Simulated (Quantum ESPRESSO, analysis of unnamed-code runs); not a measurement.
# Cost and accuracy of the excitation energy of NV in C (Fd-3m) (Quantum ESPRESSO)

How far must the settings be pushed before the excitation energy of NV (−1) in C (Fd-3m) settles, and what does each step cost? Measured: NV- 3A2 - 3E optical zero-phonon line, 1.945 eV (quoted in “NV- - N+ pair centre in 1b diamond”, 2018, arxiv:1807.08889). Measured: negatively charged nitrogen-vacancy centre NV-, ZPL from PL, 637 nm (“Structural, Raman and photoluminescence studies on nanocrystalline diamond films: Effects of ammonia in feedstock”, 2020, arxiv:2006.02664).

Plane-wave DFT in Quantum ESPRESSO 7.5 at the zone centre of each supercell, on GBRV ultrasoft potentials unless a row says otherwise, each set-up with its own host cell. One electron is moved between two levels of one spin by typed occupations; ground and excited state are relaxed, and both are solved on the line between the minima. Times come from shared hosts of several kinds and count both relaxations and the points of the line. These are calculated values, not measurements.

The structures are local minima reached from one kind of start; other sites or distortions can lie lower, and none is compared here.

## (1) Size of the cell

Images of the defect overlap, and the zone centre samples the host's bands coarsely; both fade as cells grow, though unevenly, since the sampling depends on the cell's shape. All at PBE, 45 Ry.

```tsv
host atoms (repeat)	relaxed energy (eV)	up (eV)	down (eV)	ΔQ (amu½ Å)	S	wall time × threads	note
54 (7.6 Å)	1.861	1.998	1.726	0.34	1.35	4.6 min × 4, 10 points	
64 (7.1 Å)	1.747	1.878	1.625	0.40	1.54	7.8 min × 4, 8 points	
128 (10.1 Å)	1.822	1.969	1.689	0.45	1.81	32 min × 4, 8 points
```

Over cells of 54 to 128 atoms the excitation energy lies between 1.747 and 1.861 eV, ends at 1.822 and is still moving by 0.075 eV between the last two steps. It doesn't move in one direction.

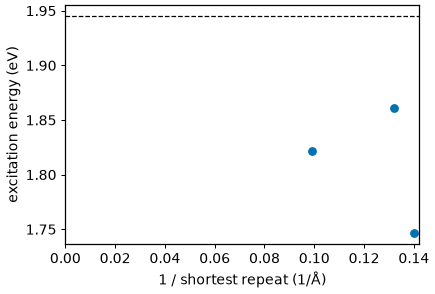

The excitation energy against the inverse repeat of the cell; the dashed line is the measured value.

## (2) Plane-wave cutoff

Host cell and all else are run anew at each cutoff; differences of energies settle sooner than total energies. 64 host atoms, PBE.

```tsv
cutoff (Ry), host volume an atom (Å³)	relaxed energy (eV)	up (eV)	down (eV)	ΔQ (amu½ Å)	S	wall time × threads	note
25 (5.67)	1.749	1.882	1.627	0.40	1.55	4.9 min × 4, 10 points	
38 (5.69)	1.748	1.880	1.626	0.40	1.54	5 min × 4, 8 points	
45 (5.69)	1.747	1.878	1.625	0.40	1.54	7.8 min × 4, 8 points
```

Against the cutoff it is within about 0.02 eV of the last value from 25 Ry on. The lowest cutoff compared, 25 Ry, is off by 0.003 eV.

## (3) Functional

Each functional has its own host cell and relaxed structures. 64 host atoms.

```tsv
functional	relaxed energy (eV)	up (eV)	down (eV)	ΔQ (amu½ Å)	S	wall time × threads	note
LDA	1.707	1.843	1.580	0.39	1.54	6.1 min × 4, 10 points	
PBE	1.747	1.878	1.625	0.40	1.54	7.8 min × 4, 8 points
```

The functionals span 0.039 eV, from LDA (1.707) to PBE (1.747).

## (4) What came out

* excitation energy, largest cell compared (128 atoms, PBE): 1.822 eV
* spread over the cutoffs: 0.003 eV
* spread over these functionals: 0.039 eV
* measured: 1.945 eV

**Reading.** Among the rows shown, the excitation energy spans, largest first: the cell (size and shape) (0.114 eV), the local or semilocal functional (0.039 eV) and the cutoff (0.003 eV). Each range rests on a few rows, one of which can set it, so near ranges are not ranked by this. The measured line is at 1.945 eV. Nearest to it is 1.861 eV (PBE, 54 atoms); errors of cell size and functional can cancel, so nearness doesn't prove a set-up. S is the Huang–Rhys factor of the ground-state curve, from a fit with one mode; it is left blank where a test flagged a change of state along the line, and that test can miss small changes or flag harmless ones. The moved electron or hole is spread over degenerate levels with fractional occupations, so the state is no single determinant, and the hybrids' values, where shown, carry an error from the half filling. No multiplets, no spin–orbit coupling. The electron or hole is shared over close levels, which can leave out a Jahn–Teller relaxation onto one of them.

Wall times in the study that this comes from, which may hold more runs than are used here, on shared hosts:

| program | run | level | formula | atoms | charge | k-mesh | cutoff | hardware | runs | wall time |
| --- | --- | --- | --- | --- | --- | --- | --- | --- | --- | --- |
| Quantum ESPRESSO's pw.x | cell relaxation | PBE | C | 2 | 0 | 10×10×10 | 340.1 eV | 4 MPI ranks of Arm Neoverse N1 | 1 | 2 s |
| Quantum ESPRESSO's pw.x and pp.x | relaxation of atoms and post-processing | PBE, spin-polarised | C62N | 63 | -1 | – | 340.1 eV | 4 MPI ranks of Arm Neoverse N1 | 1 | 91 s |
| Quantum ESPRESSO's pw.x | relaxation of atoms | PBE, spin-polarised | C62N | 63 | -1 | – | 340.1 eV | 4 MPI ranks of Arm Neoverse N1 | 1 | 70 s |
| Quantum ESPRESSO's pw.x | SCF | PBE, spin-polarised | C62N | 63 | -1 | – | 340.1 eV | 4 MPI ranks of Arm Neoverse N1 | 10 | 11 to 16 s each |
| Quantum ESPRESSO's pw.x | cell relaxation | PBE | C | 2 | 0 | 10×10×10 | 517 eV to 612.3 eV | 4 MPI ranks of Arm Neoverse V1 | 2 | 2 to 3.2 s each |
| Quantum ESPRESSO's pw.x and pp.x | relaxation of atoms and post-processing | PBE, spin-polarised | C52N; C62N | 53 to 63 | -1 | – | 517 eV to 612.3 eV | 4 MPI ranks of Arm Neoverse V1 | 2 | 88 s to 1.7 min each |
| Quantum ESPRESSO's pw.x | relaxation of atoms | PBE, spin-polarised | C52N; C62N | 53 to 63 | -1 | – | 517 eV to 612.3 eV | 4 MPI ranks of Arm Neoverse V1 | 2 | 67 to 80 s each |
| Quantum ESPRESSO's pw.x | SCF | PBE, spin-polarised | C52N; C62N | 53 to 63 | -1 | – | 517 eV to 612.3 eV | 4 MPI ranks of Arm Neoverse V1 | 18 | 10 to 17 s each |
| Quantum ESPRESSO's pw.x | cell relaxation | PBE | C | 2 | 0 | 10×10×10 | 612.3 eV | 4 MPI ranks of Intel Xeon Platinum 8259CL at 2.50GHz (Skylake/Cascade Lake) | 1 | 5.2 s |
| Quantum ESPRESSO's pw.x and pp.x | relaxation of atoms and post-processing | PBE, spin-polarised | C62N | 63 | -1 | – | 612.3 eV | 4 MPI ranks of Intel Xeon Platinum 8259CL at 2.50GHz (Skylake/Cascade Lake) | 1 | 2.9 min |
| Quantum ESPRESSO's pw.x | relaxation of atoms | PBE, spin-polarised | C62N | 63 | -1 | – | 612.3 eV | 4 MPI ranks of Intel Xeon Platinum 8259CL at 2.50GHz (Skylake/Cascade Lake) | 1 | 2 min |
| Quantum ESPRESSO's pw.x | SCF | PBE, spin-polarised | C62N | 63 | -1 | – | 612.3 eV | 4 MPI ranks of Intel Xeon Platinum 8259CL at 2.50GHz (Skylake/Cascade Lake) | 8 | 19 to 26 s each |
| Quantum ESPRESSO's pw.x | cell relaxation | PBE | C | 2 | 0 | 10×10×10 | 612.3 eV | 4 MPI ranks of Arm Neoverse V2 | 1 | 2.6 s |
| Quantum ESPRESSO's pw.x and pp.x | relaxation of atoms and post-processing | PBE, spin-polarised | C126N | 127 | -1 | – | 612.3 eV | 4 MPI ranks of Arm Neoverse V2 | 1 | 11 min |
| Quantum ESPRESSO's pw.x | relaxation of atoms | PBE, spin-polarised | C126N | 127 | -1 | – | 612.3 eV | 4 MPI ranks of Arm Neoverse V2 | 1 | 9.1 min |
| Quantum ESPRESSO's pw.x | SCF | PBE, spin-polarised | C126N | 127 | -1 | – | 612.3 eV | 4 MPI ranks of Arm Neoverse V2 | 8 | 81 to 99 s each |
| Quantum ESPRESSO's pw.x | cell relaxation | LDA | C | 2 | 0 | 10×10×10 | 612.3 eV | 4 MPI ranks of Arm Neoverse V1 | 1 | 3.5 s |
| Quantum ESPRESSO's pw.x and pp.x | relaxation of atoms and post-processing | LDA, spin-polarised | C62N | 63 | -1 | – | 612.3 eV | 4 MPI ranks of Arm Neoverse V1 | 1 | 1.9 min |
| Quantum ESPRESSO's pw.x | relaxation of atoms | LDA, spin-polarised | C62N | 63 | -1 | – | 612.3 eV | 4 MPI ranks of Arm Neoverse V1 | 1 | 89 s |
| Quantum ESPRESSO's pw.x | SCF | LDA, spin-polarised | C62N | 63 | -1 | – | 612.3 eV | 4 MPI ranks of Arm Neoverse V1 | 10 | 14 to 20 s each |

[Logs are printed without paths, hosts, clocks, repeated set-up lines and the standing remarks that a program may print on its own settings, such as how far it seeks lower states.]

[Hosts, paths, dates, database ids (printed as entryN), source tags and the programs' standing remarks are cut or masked in the printed files.]
